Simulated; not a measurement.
# KMnAs: constrained or rigid moments?

KMnAs, tetragonal, space group P4/nmm (No. 129), a = 4.372 Å and c = 7.975 Å. Both sets of couplings belong to the same antiferromagnetic state, computed with PBEsol (a plane-wave cutoff of 420 eV and 8 × 8 × 6 k-points). One comes from small turns of the moments, whose directions were held while everything else could respond; the other from the magnetic force theorem: the moments turn rigidly by small angles and nothing else responds. Energies follow E = −Σ J(ij) e(i)·e(j) with each pair counted twice, so J > 0 favours parallel moments.

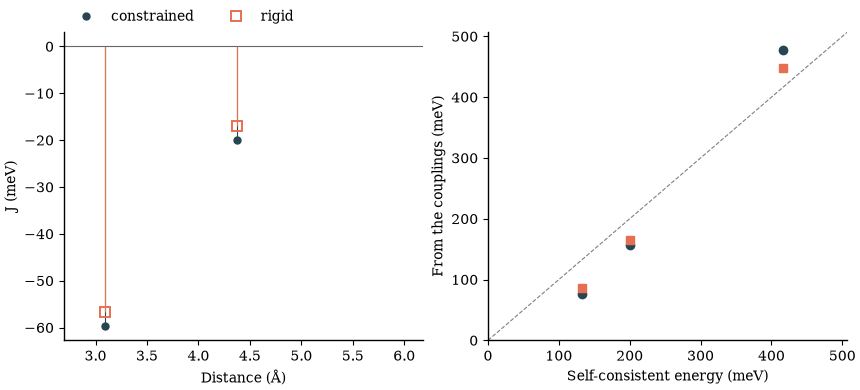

At 3.09 Å, where coupling is strongest, J is −59.7 meV with constrained and −56.6 meV with rigid moments. The second plot sets the energies of three other collinear orders, as the couplings predict them, against self-consistent runs (all per magnetic atom and from this state). The constrained set is off by 61.0 meV at most, the rigid one by 47.1 meV, and the rigid set is closer for every order, which can also be errors that cancel. Rigid moments are the cheaper approximation; they can miss the size of a coupling and at times its sign. Whether the real crystal orders in this way isn't compared here. The cell is a computed one from the Materials Project, not a measured one.

Run times and hardware (PBEsol, spin-polarised, KMnAs, cutoff 420 eV), all on 8 threads of Arm Neoverse V2, shared host:

| run | atoms | k-mesh | runs | wall time |
| --- | --- | --- | --- | --- |
| SCF | 6 | 8×8×6 | 1 | 9.4 s |
| SCF | 12 | 8×4×6 | 1 | 17 s |
| SCF | 12 | 4×8×6 | 1 | 12 s |
| SCF, exchange couplings and bands, from a saved state | 6 | 8×8×6 | 2 | 43 s to 3.6 min each |

Each time is that of one step. Some steps read the files of earlier runs, which need not all be listed here.
